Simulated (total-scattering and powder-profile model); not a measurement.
# Pair distribution function of EuFe₂As₂

EuFe₂As₂, tetragonal, space group I4/mmm (No. 139), a = 3.906 Å and c = 12.125 Å. The reduced pair distribution function G(r) below was computed from this structure for X-rays, with data up to Q = 22 Å⁻¹.

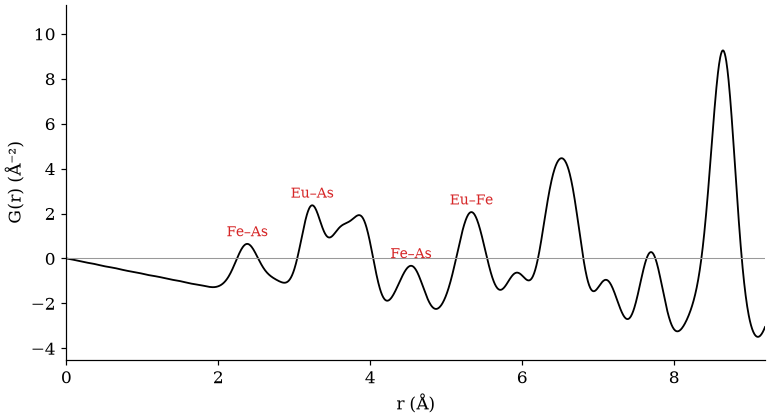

Fe–As pairs make the first peak, at 2.38 Å. In the structure Fe has four As neighbours at 2.38 Å. Next come Fe–Fe pairs at 2.76 Å. With X-rays a pair counts by the product of its electrons: Eu–Eu weighs 5.9 times as much as Fe–Fe. Below the first distance there are no pairs, so G(r) falls along −4πρ₀r, here with ρ₀ = 0.054 atoms/Å³.
